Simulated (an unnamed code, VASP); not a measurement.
# Cr2CdS4: VASP beside the unnamed code

One calculation is typed for both programs; each brings its own data sets and cutoff. How far apart do they land?

Calculated with the unnamed code; plane waves, with VASP 6.6.1 beside it; single point at PBE, DFT+U.

In doubt: warnings of the run leave room for a lower electronic state, so energies may not be the lowest and differences between runs may mislead.

**1. Starting point**

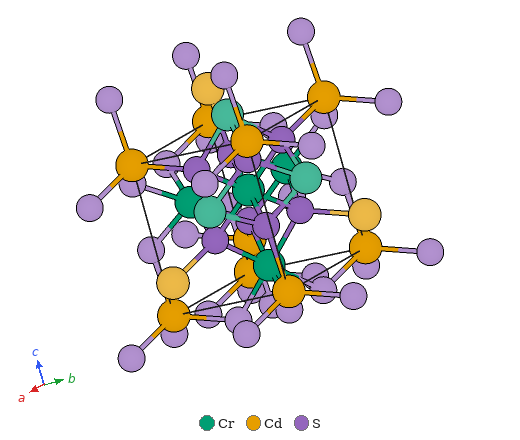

The cell as given, slightly off an axis (chromium teal, cadmium orange, sulfur purple). Some periodic images of atoms are drawn too.

As a file:

```cif
data_structure
_symmetry_space_group_name_H-M 'P 1'
_symmetry_Int_Tables_number 1
_cell_length_a 7.2248
_cell_length_b 7.2248
_cell_length_c 7.2248
_cell_angle_alpha 60.000
_cell_angle_beta 60.000
_cell_angle_gamma 60.000
_cell_volume 266.66
loop_
_atom_site_label
_atom_site_type_symbol
_atom_site_fract_x
_atom_site_fract_y
_atom_site_fract_z
_atom_site_occupancy
Cr1 Cr 0.62500 0.62500 0.62500 1
Cr2 Cr 0.12500 0.62500 0.62500 1
Cr3 Cr 0.62500 0.62500 0.12500 1
Cr4 Cr 0.62500 0.12500 0.62500 1
Cd5 Cd 0.00000 0.00000 0.00000 1
Cd6 Cd 0.25000 0.25000 0.25000 1
S7 S 0.38930 0.38930 0.38930 1
S8 S 0.41790 0.86070 0.86070 1
S9 S 0.38930 0.38930 0.83210 1
S10 S 0.86070 0.41790 0.86070 1
S11 S 0.83210 0.38930 0.38930 1
S12 S 0.86070 0.86070 0.86070 1
S13 S 0.38930 0.83210 0.38930 1
S14 S 0.86070 0.86070 0.41790 1
```

**2. VASP: single point, PBE, DFT+U**

A single point gives forces, pressure and levels at one fixed geometry, so differences don't come from the geometry; what else differs is listed under the comparison.

Lines of VASP's logs that name or quote its potential files are left out.

Contents of INCAR:

```
SYSTEM = Cr2CdS4
PREC = Normal
ENCUT = 350
EDIFF = 1E-06
NELM = 150
ISMEAR = -1
SIGMA = 0.1
LREAL = .FALSE.
ALGO = Normal
GGA = PE
NBANDS = 77
ISPIN = 2
MAGMOM = 3 3 -3 -3 0 0 0 0 0 0 0 0 0 0
LDAU = .TRUE.
LDAUTYPE = 2
LDAUL = 2 -1 -1
LDAUU = 3.5 0 0
LDAUJ = 0 0 0
LDAUPRINT = 1
LASPH = .TRUE.
LMAXMIX = 4
LORBIT = 11
LWAVE = .FALSE.
LCHARG = .TRUE.
KPAR = 4
AMIX = 0.2
BMIX = 1E-04
AMIX_MAG = 0.8
BMIX_MAG = 1E-04
```

Contents of POSCAR:

```
Cr2CdS4
1.0
    0.0000000000      5.1087000000      5.1087000000
    5.1087000000      0.0000000000      5.1087000000
    5.1087000000      5.1087000000      0.0000000000
Cr Cd S
4 2 8
Direct
    0.6250000000      0.6250000000      0.6250000000
    0.1250000000      0.6250000000      0.6250000000
    0.6250000000      0.6250000000      0.1250000000
    0.6250000000      0.1250000000      0.6250000000
    0.0000000000      0.0000000000      0.0000000000
    0.2500000000      0.2500000000      0.2500000000
    0.3893000000      0.3893000000      0.3893000000
    0.4179000000      0.8607000000      0.8607000000
    0.3893000000      0.3893000000      0.8321000000
    0.8607000000      0.4179000000      0.8607000000
    0.8321000000      0.3893000000      0.3893000000
    0.8607000000      0.8607000000      0.8607000000
    0.3893000000      0.8321000000      0.3893000000
    0.8607000000      0.8607000000      0.4179000000
```

Contents of KPOINTS:

```
Automatic mesh
0
Gamma
6 6 6
0 0 0
```

PAW data sets: Cr_pv, Cd and S (PBE family, release 64).

Launch:

```
mpirun -np 4 vasp_std
```

Numbers of over 12 decimals in the logs are rounded to 6 here.

The program printed:

```text
[banner, memory and clock lines left out]
running    4 mpi-ranks, on    1 nodes
 distrk:  each k-point on    1 cores,    4 groups
 distr:  one band on    1 cores,    1 groups

 POSCAR found type information on POSCAR CrCdS
 POSCAR found :  3 types and      14 ions
 LDA part: xc-table for (Slater+PW92), standard interpolation
 POSCAR, INCAR and KPOINTS ok, starting setup
 FFT: planning ... GRIDC
 FFT: planning ... GRID_SOFT
 FFT: planning ... GRID
 WAVECAR not read
 entering main loop
       N       E                     dE             d eps       ncg     rms          rms(c)
DAV:   1     0.101830925645E+04    0.10183E+04   -0.50243E+04 10608   0.115E+03
DAV:   2     0.285987246857E+02   -0.98971E+03   -0.94383E+03  9775   0.359E+02
DAV:   3    -0.740024546801E+02   -0.10260E+03   -0.10026E+03 11531   0.113E+02
DAV:   4    -0.776102928308E+02   -0.36078E+01   -0.35921E+01 11144   0.202E+01
DAV:   5    -0.777011148029E+02   -0.90822E-01   -0.90753E-01 11705   0.347E+00    0.315E+01
DAV:   6    -0.731635516900E+02    0.45376E+01   -0.36224E+01 11605   0.301E+01    0.204E+01
DAV:   7    -0.735677564688E+02   -0.40420E+00   -0.50378E+00 10245   0.998E+00    0.172E+01
DAV:   8    -0.736143328553E+02   -0.46576E-01   -0.17825E+00 11113   0.583E+00    0.115E+01
DAV:   9    -0.737310237538E+02   -0.11669E+00   -0.51527E-01 10407   0.404E+00    0.368E+00
DAV:  10    -0.737516086608E+02   -0.20585E-01   -0.30144E-02 10656   0.115E+00    0.123E+00
DAV:  11    -0.737516136537E+02   -0.49929E-05   -0.91618E-03 10606   0.473E-01    0.619E-01
DAV:  12    -0.737511712111E+02    0.44244E-03   -0.56616E-03 10784   0.278E-01    0.288E-01
DAV:  13    -0.737514781074E+02   -0.30690E-03   -0.58905E-04 11601   0.119E-01    0.214E-01
DAV:  14    -0.737516278798E+02   -0.14977E-03   -0.24261E-04 10880   0.107E-01    0.134E-01
DAV:  15    -0.737517431476E+02   -0.11527E-03   -0.73196E-05 11715   0.706E-02    0.381E-02
DAV:  16    -0.737517640783E+02   -0.20931E-04   -0.45599E-05 10555   0.258E-02    0.103E-02
DAV:  17    -0.737517644554E+02   -0.37712E-06   -0.39464E-06  9611   0.964E-03
   1 F= -.73751764E+02 E0= -.73751536E+02  d E =-.456369E-03  mag=     0.0000
```

From OUTCAR (step 2):

```text
ion  position               nearest neighbor table
   1  0.625  0.625  0.625-   8 2.42   9 2.42  10 2.42  11 2.42  13 2.42  14 2.42
   2  0.125  0.625  0.625-   9 2.42  10 2.42  13 2.42  14 2.42   7 2.42  12 2.42
   3  0.625  0.625  0.125-   8 2.42  10 2.42  11 2.42  13 2.42  12 2.42   7 2.42
   4  0.625  0.125  0.625-   8 2.42   9 2.42  11 2.42  14 2.42  12 2.42   7 2.42
   5  0.000  0.000  0.000-  12 2.47  10 2.47   8 2.47  14 2.47
   6  0.250  0.250  0.250-   7 2.47   9 2.47  11 2.47  13 2.47
   7  0.389  0.389  0.389-   2 2.42   3 2.42   4 2.42   6 2.47
   8  0.418  0.861  0.861-   3 2.42   4 2.42   1 2.42   5 2.47
   9  0.389  0.389  0.832-   2 2.42   4 2.42   1 2.42   6 2.47
  10  0.861  0.418  0.861-   2 2.42   3 2.42   1 2.42   5 2.47
  11  0.832  0.389  0.389-   3 2.42   4 2.42   1 2.42   6 2.47
  12  0.861  0.861  0.861-   2 2.42   3 2.42   4 2.42   5 2.47
  13  0.389  0.832  0.389-   2 2.42   3 2.42   1 2.42   6 2.47
  14  0.861  0.861  0.418-   2 2.42   4 2.42   1 2.42   5 2.47

  LATTYP: Found a face centered cubic cell.
 ALAT       =    10.2174000000

 Subroutine GETGRP returns: Found 48 space group operations
 (whereof 24 operations were pure point group operations)

The static configuration has the point symmetry T_d .
 The point group associated with its full space group is O_h .

 Found     30 irreducible k-points:

   k-points           NKPTS =     30   k-points in BZ     NKDIM =     30   number of bands    NBANDS=     77

   dimension x,y,z NGX =    36 NGY =   36 NGZ =   36
   dimension x,y,z NGXF=    72 NGYF=   72 NGZF=   72

   ENCUT  =  350.0 eV  25.72 Ry    5.07 a.u.  11.02 11.02 11.02*2*pi/ulx,y,z

   NELECT =     120.0000    total number of electrons

 k-points in reciprocal lattice and weights: Automatic mesh
   0.00000000  0.00000000  0.00000000       0.005
   0.16666667  0.00000000  0.00000000       0.037
   0.33333333  0.00000000  0.00000000       0.037
   0.50000000  0.00000000  0.00000000       0.019
   0.16666667  0.16666667  0.00000000       0.019
   0.00000000  0.16666667  0.16666667       0.009
   0.33333333  0.16666667  0.00000000       0.074
   0.00000000  0.33333333  0.16666667       0.037
   0.50000000  0.16666667  0.00000000       0.074
[...]
0.16666667 -0.33333333  0.50000000       0.019
   0.50000000  0.16666667 -0.33333333       0.019

atom =   1  type =  1  l = 2

 onsite density matrix

spin component  1

  0.9158 -0.0025  0.0071 -0.0027 -0.0010
 -0.0025  0.9133 -0.0012 -0.0025  0.0022
  0.0071 -0.0012  0.3796 -0.0027 -0.0077
 -0.0027 -0.0025 -0.0027  0.9158 -0.0066
 -0.0010  0.0022 -0.0077 -0.0066  0.3885

spin component  2

  0.0284  0.0009 -0.0038  0.0012 -0.0001
  0.0009  0.0317  0.0019  0.0009 -0.0033
 -0.0038  0.0019  0.2130  0.0020  0.0040
  0.0012  0.0009  0.0020  0.0284  0.0032
 -0.0001 -0.0033  0.0040  0.0032  0.2084

 occupancies and eigenvectors

  o =  0.0270  v =  0.0000  0.0000  0.0000  0.0000  0.0000 -0.7069 -0.0000 -0.0218  0.7069 -0.0126      0.0000  0.0000  0.0000  0.0000  0.0000  0.0000  0.0000  0.0000  0.0000  0.0000
  o =  0.0288  v =  0.0000  0.0000  0.0000  0.0000  0.0000  0.6299 -0.4539  0.0113  0.6299 -0.0196      0.0000  0.0000  0.0000  0.0000  0.0000  0.0000  0.0000  0.0000  0.0000  0.0000
  o =  0.0323  v =  0.0000  0.0000  0.0000  0.0000  0.0000 -0.3212 -0.8908  0.0065 -0.3212 -0.0112      0.0000  0.0000  0.0000  0.0000  0.0000  0.0000  0.0000  0.0000  0.0000  0.0000
  o =  0.2062  v =  0.0000  0.0000  0.0000  0.0000  0.0000 -0.0101  0.0218  0.4998 -0.0101 -0.8657      0.0000  0.0000  0.0000  0.0000  0.0000  0.0000  0.0000  0.0000  0.0000  0.0000
  o =  0.2155  v =  0.0000  0.0000  0.0000  0.0000  0.0000  0.0178 -0.0000 -0.8658 -0.0178 -0.4998      0.0000  0.0000  0.0000  0.0000  0.0000  0.0000  0.0000  0.0000  0.0000  0.0000
  o =  0.3750  v =  0.0104 -0.0000 -0.8659 -0.0104 -0.4999  0.0000  0.0000  0.0000  0.0000  0.0000      0.0000  0.0000  0.0000  0.0000  0.0000  0.0000  0.0000  0.0000  0.0000  0.0000
[...]
o =  0.9187  v =  0.0000  0.0000  0.0000  0.0000  0.0000 -0.7070  0.0000  0.0127 -0.7070  0.0073      0.0000  0.0000  0.0000  0.0000  0.0000  0.0000  0.0000  0.0000  0.0000  0.0000

 average (electrostatic) potential at core
       1 -71.8193       2 -71.8193       3 -71.8193       4 -71.8193       5 -36.6090
       6 -36.6090       7 -86.3552       8 -86.3552       9 -86.3552      10 -86.3552
      11 -86.3552      12 -86.3552      13 -86.3552      14 -86.3552

 E-fermi :   5.0873

 spin component 1
 k-point     1 :       0.0000    0.0000    0.0000
  band No.  band energies     occupation
    ...
     56       2.9963      1.00000
     57       3.3104      1.00000
     58       4.3854      0.99911
     59       4.3884      0.99908
     60       4.3922      0.99904
     61       6.3456      0.00000
     62       6.5037      0.00000
     63       6.6876      0.00000
     64       6.7159      0.00000
     65       6.9630      0.00000
    ...

 k-point     2 :       0.1667    0.0000    0.0000
  band No.  band energies     occupation
    ...
     56       3.0249      1.00000
     57       3.2129      1.00000
     58       3.9033      0.99999
     59       4.3464      0.99939
     60       4.3590      0.99931
     61       6.4357      0.00000
     62       6.5000      0.00000
     63       6.6526      0.00000
     64       6.7960      0.00000
     65       6.8348      0.00000
    ...

 k-point     3 :       0.3333    0.0000    0.0000
  band No.  band energies     occupation
    ...
     56       3.1089      1.00000
     57       3.1970      1.00000
     58       3.4115      1.00000
     59       4.1729      0.99989
     60       4.2147      0.99984
     61       6.3113      0.00000
     62       6.4571      0.00000
     63       6.5929      0.00000
     64       6.6236      0.00000
     65       7.1136      0.00000
    ...

 k-point     4 :       0.5000    0.0000    0.0000
  band No.  band energies     occupation
    ...
     56       3.1787      1.00000
     57       3.3877      1.00000
     58       3.6890      1.00000
     59       3.9992      0.99998
     60       4.0025      0.99998
     61       6.2599      0.00001
     62       6.4383      0.00000
     63       6.5213      0.00000
     64       6.5676      0.00000
     65       7.2127      0.00000
    ...

 k-point     5 :       0.1667    0.1667    0.0000
  band No.  band energies     occupation
    ...
     56       3.0503      1.00000
     57       3.2414      1.00000
     58       3.9210      0.99999
     59       4.2543      0.99976
     60       4.2555      0.99976
     61       6.3872      0.00000
     62       6.4061      0.00000
     63       6.6294      0.00000
     64       6.8420      0.00000
     65       6.9366      0.00000
    ...

 k-point     6 :       0.0000    0.1667    0.1667
  band No.  band energies     occupation
    ...
     56       3.0493      1.00000
     57       3.2798      1.00000
     58       3.9122      0.99999
     59       4.2549      0.99976
     60       4.2631      0.99974
     61       6.2534      0.00001
     62       6.6358      0.00000
     63       6.6771      0.00000
     64       6.7269      0.00000
     65       6.7583      0.00000
    ...

  Total        8.6174600      8.3393663      8.3393663      0.0000000      0.0000000      0.0000000
  in kB       51.7760198     50.1051583     50.1051583      0.0000000      0.0000000      0.0000000
  external PRESSURE =      50.6621122 kB  Pullay stress =       0.0000000 kB

  energy-cutoff  :      350.00
  volume of cell :      266.66
      direct lattice vectors                 reciprocal lattice vectors
     0.000000000  5.108700000  5.108700000    -0.097872257  0.097872257  0.097872257
     5.108700000  0.000000000  5.108700000     0.097872257 -0.097872257  0.097872257
     5.108700000  5.108700000  0.000000000     0.097872257  0.097872257 -0.097872257

 POSITION                                       TOTAL-FORCE (eV/Angst)
 -----------------------------------------------------------------------------------
      6.38587      6.38587      6.38587         0.000000      0.000000      0.000000
      6.38587      3.83152      3.83152         0.000000      0.000000      0.000000
      3.83152      3.83152      6.38587         0.000000      0.000000      0.000000
      3.83152      6.38587      3.83152         0.000000      0.000000      0.000000
      0.00000      0.00000      0.00000         0.000000      0.000000      0.000000
      2.55435      2.55435      2.55435         0.000000      0.000000      0.000000
      3.97763      3.97763      3.97763        -0.040225     -0.012994     -0.012994
      8.79412      6.53198      6.53198         0.040225     -0.012994     -0.012994
      6.23977      6.23977      3.97763         0.040225      0.012994     -0.012994
      6.53198      8.79412      6.53198        -0.040225      0.012994     -0.012994
      3.97763      6.23977      6.23977        -0.040225      0.012994      0.012994
      8.79412      8.79412      8.79412         0.040225      0.012994      0.012994
      6.23977      3.97763      6.23977         0.040225     -0.012994      0.012994
      6.53198      6.53198      8.79412        -0.040225     -0.012994      0.012994
 -----------------------------------------------------------------------------------
    total drift:                                0.000000      0.000000      0.000000

  FREE ENERGIE OF THE ION-ELECTRON SYSTEM (eV)
  ---------------------------------------------------
  free  energy   TOTEN  =       -73.7517644554 eV

  energy  without entropy=      -73.7513080868  energy(sigma->0) =      -73.75153627

 total charge
# of ion       s       p       d       tot
------------------------------------------
    1        0.286   6.285   3.998  10.568
    2        0.286   6.285   3.998  10.568
    3        0.286   6.285   3.998  10.568
    4        0.286   6.285   3.998  10.568
    5        0.443   0.369   9.540  10.352
    6        0.443   0.369   9.540  10.352
    7        1.325   2.445   0.000   3.770
    8        1.325   2.445   0.000   3.770
    9        1.325   2.445   0.000   3.770
   10        1.325   2.445   0.000   3.770
   11        1.325   2.445   0.000   3.770
   12        1.325   2.445   0.000   3.770
   13        1.325   2.445   0.000   3.770
   14        1.325   2.445   0.000   3.770
--------------------------------------------------
tot         12.627  45.438  35.072  93.136

 magnetization (x)
# of ion       s       p       d       tot
------------------------------------------
    1        0.027   0.031   2.995   3.053
    2        0.027   0.031   2.995   3.053
    3       -0.027  -0.031  -2.995  -3.053
    4       -0.027  -0.031  -2.995  -3.053
    5        0.000   0.000   0.000   0.000
    6        0.000   0.000   0.000   0.000
    7        0.003   0.032   0.000   0.035
    8        0.003   0.032   0.000   0.035
    9       -0.003  -0.032   0.000  -0.035
   10       -0.003  -0.032   0.000  -0.035
   11        0.003   0.032   0.000   0.035
   12        0.003   0.032   0.000   0.035
   13       -0.003  -0.032   0.000  -0.035
   14       -0.003  -0.032   0.000  -0.035
--------------------------------------------------
tot          0.000   0.000   0.000   0.000

[... 6 further parts left out ...]
```

The run ends at a pressure of 5.07 GPa, with forces up to 0.044 eV/Å.

(Part 1 of 2 ends here.)

[Lines on the potential files, build, host, timing and source positions are cut from VASP's logs without a mark.]

[Logs are printed without paths, hosts, clocks, repeated set-up lines and the standing remarks that a program may print on its own settings, such as how far it seeks lower states.]

[Hosts, paths, dates, database ids (printed as entryN), source tags and the programs' standing remarks are cut or masked in the printed files.]
